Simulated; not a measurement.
**Geometry relaxation of P$_{12}$S (part 1 of 3)**

- system: P$_{12}$S (slab, 13 atoms in the cell)
- method: DFT PBE+D3(BJ), scalar-relativistic, plane waves, PAW, no spin polarisation

The structure derives from an entry of the Crystallography Open Database. The input holds or restrains some coordinates. Forces given for the steps count only the free coordinates. It belongs to a series of runs on one base structure; here: S put near a bridge P-P site. Figures and captions count atoms from 1; the log counts them from 0 in places.

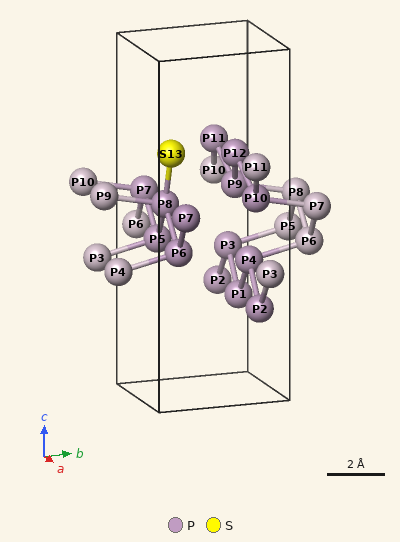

Fig. 1: The starting structure (ball-and-stick view of the cell of the calculation, with the vacuum cut short, seen slightly off an axis; neighbours outside the cell are drawn fainter; atoms are numbered from 1 in the order of the input). An atom can appear more than once, as a periodic image.

**The input**
```yaml
crystal:
  lattice:
    - [6.645048517, 0.0, 0.0]
    - [-1.6612621293, 5.0957603402, 0.0]
    - [0.0, 0.0, 24.6510755558]
  atoms:
    - { symbol: P, position: [0.4468098303, 0.7872393211, 0.344812541] }
    - { symbol: P, position: [0.9468098303, 0.7872393211, 0.344812541] }
    - { symbol: P, position: [0.1968098303, 0.7872393211, 0.4050213951] }
    - { symbol: P, position: [0.6968098303, 0.7872393211, 0.4050213951] }
    - { symbol: P, position: [0.3031901697, 0.2127606789, 0.4293293916] }
    - { symbol: P, position: [0.8031901697, 0.2127606789, 0.4293293916] }
    - { symbol: P, position: [0.0479243646, 0.1918002982, 0.489841087] }
    - { symbol: P, position: [0.5479243646, 0.1918002982, 0.489841087] }
    - { symbol: P, position: [0.4397086445, 0.7619895458, 0.5041806565] }
    - { symbol: P, position: [0.9397086445, 0.7619895458, 0.5041806565] }
    - { symbol: P, position: [0.1711707101, 0.6886724953, 0.5599650811] }
    - { symbol: P, position: [0.6711707101, 0.6886724953, 0.5599650811] }
    - { symbol: S, position: [0.6819171033, 0.1955409501, 0.5680783173] }
basis:
  ecutwfc: 420
kpoints:
  mp_grid: { grid: [5, 6, 1] }
hamiltonian:
  xc: pbe
  dispersion: d3bj
scf:
  occupations: { method: gaussian, width: 0.1 }
output:
  forces: true
  eigenvalues: true
relax:
  adjacent_minimum: "off"
  f_tol: 0.02
  max_steps: 70
  constraints: [{ sites: [0, 1, 2, 3, 4, 5] }]
efield:
  axis: 3
  dipole_correction: true
  ramp_width: 0.04
```

Hardware: 4 threads of Intel Xeon @ 2.90GHz (Ice Lake), 64 GiB of memory available, shared host.

Run as:
```bash
dft run input.yaml --threads 4 --pin off --max-ram 10240MiB --backend cpu --events-out ev --progress --plain --runs-dir out
```

**The program's output**
```
Engine: dft, x86_64-unknown-linux-gnu
Pseudopotentials: kind: paw
Pseudopotential: P, paw, valence charge 5, recommended cutoff 420 eV (normal), P.paw
Pseudopotential: S, paw, valence charge 6, recommended cutoff 420 eV (normal), S.paw
Functional definition: PBE
  parameter kappa = 0.804
  parameter beta = 0.06672455060314922
  exchange = pbe_x(kappa = kappa, mu = beta*pi^2/3)
  correlation = pbe_c(beta = beta)
Crystal: 13 atoms, lattice volume = 834.724 Å³
Basis set: ecut = 420 eV, 16253 PW (Γ), exchange–correlation on 90×72×360 points (8 copies of the dense FFT grid, shifted against one another)
Bands: 46, of which v1, the nominal top of the filled ones, is band 33 counted from 1 (32 counted from 0)
Symmetry: 1 space group operations
Space group: P1 (ITA 1), of the structure as read, at distance tolerance 9.4e-5 Å
k-points: 16 of 30 (time reversal used)
Non-local potential: P, projectors of the file, l = 0: 2, l = 1: 2, l = 2: 2
Non-local potential: S, projectors of the file, l = 0: 2, l = 1: 2, l = 2: 2
PAW form: soft (Blöchl's): semilocal exchange-correlation on the pseudo side does not see the compensation charge
PAW one-centre angular grid: P, 110 points (default); XC on 64 Gauss nodes
PAW one-centre angular grid: S, 110 points (default); XC on 64 Gauss nodes
Initial density: superposition of atomic densities (neutral atoms: chi_scale 0, normalization atom), corrected by the library's trained network
Initial wavefunctions: pseudopotential atomic-orbital guess
Functional: x = pbe(κ = 0.804, μ = 0.2195149727645171), c = pbe(β = 0.06672455060314922)
SCF iter   1: F=—  HF=-9970.065703 eV  |F-HF|=—  |Δ(HF+E_count)|=         —  Δρ=2.95e-3  dr2=3.25e-1  ethr=1.77e-3  p=0.115 e·Å  D=2.48e-2 V/Å  ΔV_dip=-0.61 eV  dr2_dipole=8.76e-2  V_vac-E_F(+/−)=5.03/5.64 eV  ⟨swp⟩=10.7  Hψ=4857  notcnv=0  defer=3
efield: sawtooth ramp at fractional position 0.9364 (placed from the atoms, in the widest stretch of the axis that holds none; the zero of the levels goes with the place), width 0.0400; the density the first Hamiltonian is built on has a dipole p = 0.115 e·Å; the dipole correction subtracts the counter field D = 2.48e-2 V/Å, which shifts the + side's vacuum level by -0.61 eV against the − side's; the planar-averaged density in the ramp window peaks in size at 8.1e-7 e/Å³
preconditioner: auto → LDOS  [metal: Δε(μ)=0.038 eV  Ē_g=8.598 eV  σ=0.100 eV  W_gap=0.20  n_scr=76 (ndim 8)  ℏωp=10.4 eV  f_vac=0.641  D(μ)=6.21/eV (n_scr^D=18)  β→1.0]
SCF iter   2: F=—  HF=-9970.044127 eV  |F-HF|=—  |Δ(HF+E_count)|=   2.16e-2  Δρ=1.30e-3  dr2=5.12e-2  ethr=4.92e-4  p=0.052 e·Å  D=1.13e-2 V/Å  ΔV_dip=-0.28 eV  dr2_dipole=9.08e-3  V_vac-E_F(+/−)=4.98/5.26 eV  ⟨swp⟩=3.2  Hψ=1375  notcnv=0  defer=47
SCF iter   3: F=—  HF=-9970.039281 eV  |F-HF|=—  |Δ(HF+E_count)|=   4.85e-3  Δρ=3.92e-4  dr2=6.92e-3  ethr=7.76e-5  p=0.069 e·Å  D=1.49e-2 V/Å  ΔV_dip=-0.37 eV  dr2_dipole=1.14e-3  V_vac-E_F(+/−)=4.97/5.34 eV  ⟨swp⟩=2.4  Hψ=1096  notcnv=0  defer=47
SCF iter   4: F=—  HF=-9970.038573 eV  |F-HF|=—  |Δ(HF+E_count)|=   7.08e-4  Δρ=1.02e-4  dr2=4.03e-4  ethr=1.05e-5  p=0.066 e·Å  D=1.42e-2 V/Å  ΔV_dip=-0.35 eV  dr2_dipole=1.01e-4  V_vac-E_F(+/−)=4.96/5.31 eV  ⟨swp⟩=2.8  Hψ=1240  notcnv=0  defer=12
SCF iter   5: F=—  HF=-9970.038573 eV  |F-HF|=—  |Δ(HF+E_count)|=   5.16e-8  Δρ=3.55e-5  dr2=2.20e-5  ethr=6.10e-7  p=0.064 e·Å  D=1.39e-2 V/Å  ΔV_dip=-0.34 eV  dr2_dipole=2.07e-7  V_vac-E_F(+/−)=4.96/5.30 eV  ⟨swp⟩=2.2  Hψ=1041  notcnv=0  defer=12
SCF iter   6: F=-9970.038580 eV  HF=-9970.038579 eV  |F-HF|=1.03e-6  |Δ(HF+E_count)|=   6.08e-6  Δρ=1.16e-5  dr2=1.76e-6  ethr=1.52e-8  p=0.064 e·Å  D=1.39e-2 V/Å  ΔV_dip=-0.34 eV  dr2_dipole=3.98e-8  V_vac-E_F(+/−)=4.96/5.30 eV  ⟨swp⟩=15.4  Hψ=4824  notcnv=0
SCF 1 converged in 6 iterations: F = -9970.038580 eV  dr2 = 1.76e-6
  greatest PAW one-centre occupation: 0.879 electrons in one spin orbital (limit 2), on the S atom at site 12 (counted from 0), in its partial waves of l = 0
relax step   1: F+E_penalty+E_count = -9970.03857968 eV  Δ(F+E_penalty+E_count) = +0.000e0 eV  max|allowed force component| = 1.285e0 eV/Å  Δτ_max = 0.0000 Å  (6 SCF iters, dr2 threshold 1.00e-5 eV, accepted)
Initial density: handed on by an earlier stage of this run
Initial wavefunctions: those handed on with the density
iter 1 solved again at ethr=4.70e-4 eV; its pass at ethr=3.10e-3 eV (dr2=3.10e-1 eV) is discarded
SCF iter   1: F=—  HF=-9970.418401 eV  |F-HF|=—  |Δ(HF+E_count)|=         —  Δρ=3.21e-3  dr2=1.95e-1  ethr=4.70e-4  p=0.064 e·Å  D=1.39e-2 V/Å  ΔV_dip=-0.34 eV  dr2_dipole=4.08e-2  V_vac-E_F(+/−)=4.91/5.25 eV  ⟨swp⟩=1.8  Hψ=3412  notcnv=0  defer=77
efield: sawtooth ramp at fractional position 0.9364 (handed on by an earlier solve), width 0.0400; the density the first Hamiltonian is built on has a dipole p = 0.064 e·Å; the dipole correction subtracts the counter field D = 1.39e-2 V/Å, which shifts the + side's vacuum level by -0.34 eV against the − side's; the planar-averaged density in the ramp window peaks in size at 1.3e-7 e/Å³
eigensolver tolerance schedule: the retry pair's looser diagonalisation over-reported the residual by 0.59 of it (diagonalisation noise at 0.12 of the residual, at the tolerance the schedule requests for it); recorded, not acted on — ethr = c·dr2/N_el stays at c = 1.0e-1
preconditioner: auto → LDOS  [metal: Δε(μ)=0.057 eV  Ē_g=8.598 eV  σ=0.100 eV  W_gap=0.31  n_scr=76 (ndim 8)  ℏωp=10.4 eV  f_vac=0.641  D(μ)=5.62/eV (n_scr^D=14)  β→1.0]
SCF iter   2: F=—  HF=-9970.408928 eV  |F-HF|=—  |Δ(HF+E_count)|=   9.47e-3  Δρ=8.50e-4  dr2=1.33e-2  ethr=2.95e-4  p=0.083 e·Å  D=1.79e-2 V/Å  ΔV_dip=-0.44 eV  dr2_dipole=8.68e-4  V_vac-E_F(+/−)=4.86/5.30 eV  ⟨swp⟩=2.4  Hψ=1170  notcnv=0  defer=77
SCF iter   3: F=—  HF=-9970.407019 eV  |F-HF|=—  |Δ(HF+E_count)|=   1.91e-3  Δρ=4.23e-4  dr2=4.90e-3  ethr=2.02e-5  p=0.078 e·Å  D=1.69e-2 V/Å  ΔV_dip=-0.42 eV  dr2_dipole=5.55e-4  V_vac-E_F(+/−)=4.87/5.29 eV  ⟨swp⟩=2.1  Hψ=1233  notcnv=0  defer=78
SCF iter   4: F=—  HF=-9970.406239 eV  |F-HF|=—  |Δ(HF+E_count)|=   7.79e-4  Δρ=1.31e-4  dr2=5.57e-4  ethr=7.42e-6  p=0.078 e·Å  D=1.70e-2 V/Å  ΔV_dip=-0.42 eV  dr2_dipole=1.11e-4  V_vac-E_F(+/−)=4.87/5.29 eV  ⟨swp⟩=2.3  Hψ=1060  notcnv=0  defer=79
SCF iter   5: F=-9970.406158 eV  HF=-9970.406187 eV  |F-HF|=2.93e-5  |Δ(HF+E_count)|=   5.24e-5  Δρ=3.28e-5  dr2=3.32e-5  ethr=1.52e-7  p=0.079 e·Å  D=1.72e-2 V/Å  ΔV_dip=-0.42 eV  dr2_dipole=3.98e-6  V_vac-E_F(+/−)=4.87/5.29 eV  ⟨swp⟩=15.8  Hψ=5004  notcnv=0
SCF 2 converged in 5 iterations: F = -9970.406158 eV  dr2 = 3.32e-5
[... from here on the iterations of each SCF are left out, up to the last one ...]
relax step   2: F+E_penalty+E_count = -9970.40615779 eV  Δ(F+E_penalty+E_count) = -3.676e-1 eV  max|allowed force component| = 4.888e-1 eV/Å  Δτ_max = 0.1917 Å  (5 SCF iters, dr2 threshold 1.00e-4 eV, accepted)
efield: sawtooth ramp at fractional position 0.9364 (handed on by an earlier solve), width 0.0400; the density the first Hamiltonian is built on has a dipole p = 0.079 e·Å; the dipole correction subtracts the counter field D = 1.72e-2 V/Å, which shifts the + side's vacuum level by -0.42 eV against the − side's; the planar-averaged density in the ramp window peaks in size at 1.9e-7 e/Å³
eigensolver tolerance schedule: the retry pair's looser diagonalisation over-reported the residual by 0.48 of it (diagonalisation noise at 0.11 of the residual, at the tolerance the schedule requests for it); recorded, not acted on — ethr = c·dr2/N_el stays at c = 1.0e-1
preconditioner: auto → LDOS  [metal: Δε(μ)=0.037 eV  Ē_g=8.599 eV  σ=0.100 eV  W_gap=0.20  n_scr=76 (ndim 8)  ℏωp=10.4 eV  f_vac=0.641  D(μ)=5.21/eV (n_scr^D=14)  β→1.0]
SCF 3 converged in 6 iterations: F = -9970.545966 eV  dr2 = 1.69e-6
relax step   3: F+E_penalty+E_count = -9970.54596639 eV  Δ(F+E_penalty+E_count) = -1.398e-1 eV  max|allowed force component| = 4.944e-1 eV/Å  Δτ_max = 0.1933 Å  (6 SCF iters, dr2 threshold 1.49e-5 eV, accepted)
efield: sawtooth ramp at fractional position 0.9364 (handed on by an earlier solve), width 0.0400; the density the first Hamiltonian is built on has a dipole p = 0.099 e·Å; the dipole correction subtracts the counter field D = 2.16e-2 V/Å, which shifts the + side's vacuum level by -0.53 eV against the − side's; the planar-averaged density in the ramp window peaks in size at 1.1e-7 e/Å³
preconditioner: auto → LDOS  [metal: Δε(μ)=0.025 eV  Ē_g=8.628 eV  σ=0.100 eV  W_gap=0.14  n_scr=76 (ndim 8)  ℏωp=10.4 eV  f_vac=0.641  D(μ)=5.50/eV (n_scr^D=14)  β→1.0]
SCF 4 converged in 5 iterations: F = -9970.585090 eV  dr2 = 1.19e-5
relax step   4: F+E_penalty+E_count = -9970.58508954 eV  Δ(F+E_penalty+E_count) = -3.912e-2 eV  max|allowed force component| = 3.564e-1 eV/Å  Δτ_max = 0.1097 Å  (5 SCF iters, dr2 threshold 3.54e-5 eV, accepted)
efield: sawtooth ramp at fractional position 0.9364 (handed on by an earlier solve), width 0.0400; the density the first Hamiltonian is built on has a dipole p = 0.111 e·Å; the dipole correction subtracts the counter field D = 2.41e-2 V/Å, which shifts the + side's vacuum level by -0.59 eV against the − side's; the planar-averaged density in the ramp window peaks in size at 1.2e-7 e/Å³
preconditioner: auto → LDOS  [metal: Δε(μ)=0.022 eV  Ē_g=8.679 eV  σ=0.100 eV  W_gap=0.12  n_scr=76 (ndim 8)  ℏωp=10.4 eV  f_vac=0.643  D(μ)=5.05/eV (n_scr^D=14)  β→1.0]
SCF 5 converged in 5 iterations: F = -9970.655133 eV  dr2 = 1.85e-5
relax step   5: F+E_penalty+E_count = -9970.65513278 eV  Δ(F+E_penalty+E_count) = -7.004e-2 eV  max|allowed force component| = 4.852e-1 eV/Å  Δτ_max = 0.2000 Å  (5 SCF iters, dr2 threshold 6.60e-5 eV, accepted)
efield: sawtooth ramp at fractional position 0.9364 (handed on by an earlier solve), width 0.0400; the density the first Hamiltonian is built on has a dipole p = 0.119 e·Å; the dipole correction subtracts the counter field D = 2.58e-2 V/Å, which shifts the + side's vacuum level by -0.64 eV against the − side's; the planar-averaged density in the ramp window peaks in size at 9.9e-8 e/Å³
preconditioner: auto → LDOS  [metal: Δε(μ)=0.050 eV  Ē_g=8.708 eV  σ=0.100 eV  W_gap=0.27  n_scr=76 (ndim 8)  ℏωp=10.4 eV  f_vac=0.644  D(μ)=4.03/eV (n_scr^D=6)  β→1.0]
SCF 6 converged in 5 iterations: F = -9970.781645 eV  dr2 = 1.89e-5
relax step   6: F+E_penalty+E_count = -9970.78164522 eV  Δ(F+E_penalty+E_count) = -1.265e-1 eV  max|allowed force component| = 6.153e-1 eV/Å  Δτ_max = 0.1958 Å  (5 SCF iters, dr2 threshold 1.00e-4 eV, accepted)
efield: sawtooth ramp at fractional position 0.9364 (handed on by an earlier solve), width 0.0400; the density the first Hamiltonian is built on has a dipole p = 0.134 e·Å; the dipole correction subtracts the counter field D = 2.90e-2 V/Å, which shifts the + side's vacuum level by -0.71 eV against the − side's; the planar-averaged density in the ramp window peaks in size at 6.8e-8 e/Å³
preconditioner: auto → LDOS  [metal: Δε(μ)=0.088 eV  Ē_g=8.769 eV  σ=0.100 eV  W_gap=0.47  n_scr=76 (ndim 8)  ℏωp=10.4 eV  f_vac=0.644  D(μ)=3.79/eV (n_scr^D=6)  β→1.0]
SCF 7 converged in 5 iterations: F = -9970.951948 eV  dr2 = 3.82e-5
relax step   7: F+E_penalty+E_count = -9970.95194753 eV  Δ(F+E_penalty+E_count) = -1.703e-1 eV  max|allowed force component| = 6.454e-1 eV/Å  Δτ_max = 0.1951 Å  (5 SCF iters, dr2 threshold 1.00e-4 eV, accepted)
efield: sawtooth ramp at fractional position 0.9364 (handed on by an earlier solve), width 0.0400; the density the first Hamiltonian is built on has a dipole p = 0.152 e·Å; the dipole correction subtracts the counter field D = 3.30e-2 V/Å, which shifts the + side's vacuum level by -0.81 eV against the − side's; the planar-averaged density in the ramp window peaks in size at 9.7e-8 e/Å³
preconditioner: auto → LDOS  [metal: Δε(μ)=0.067 eV  Ē_g=8.819 eV  σ=0.100 eV  W_gap=0.36  n_scr=76 (ndim 8)  ℏωp=10.4 eV  f_vac=0.644  D(μ)=3.48/eV (n_scr^D=6)  β→1.0]
SCF 8 converged in 6 iterations: F = -9971.065059 eV  dr2 = 8.01e-6
relax step   8: F+E_penalty+E_count = -9971.06505869 eV  Δ(F+E_penalty+E_count) = -1.131e-1 eV  max|allowed force component| = 1.074e0 eV/Å  Δτ_max = 0.1975 Å  (6 SCF iters, dr2 threshold 1.00e-4 eV, accepted)
efield: sawtooth ramp at fractional position 0.9364 (handed on by an earlier solve), width 0.0400; the density the first Hamiltonian is built on has a dipole p = 0.153 e·Å; the dipole correction subtracts the counter field D = 3.32e-2 V/Å, which shifts the + side's vacuum level by -0.82 eV against the − side's; the planar-averaged density in the ramp window peaks in size at 7.8e-8 e/Å³
preconditioner: auto → LDOS  [insulator: Δε(μ)=0.104 eV  Ē_g=8.767 eV  σ=0.100 eV  W_gap=0.53  n_scr=76 (ndim 8)  ℏωp=10.4 eV  f_vac=0.641  D(μ)=3.40/eV (n_scr^D=6)  ε∞_Penn≈2.4  β→1.0]
SCF 9 converged in 5 iterations: F = -9971.156495 eV  dr2 = 4.28e-5
```

Cost: the PBE+D3(BJ) relaxation behind this (13 atoms in its input) took 2.6 min (wall time) on 4 threads of Intel Xeon Platinum 8375C (Ice Lake). The machine was shared with other jobs. The program was a development build.
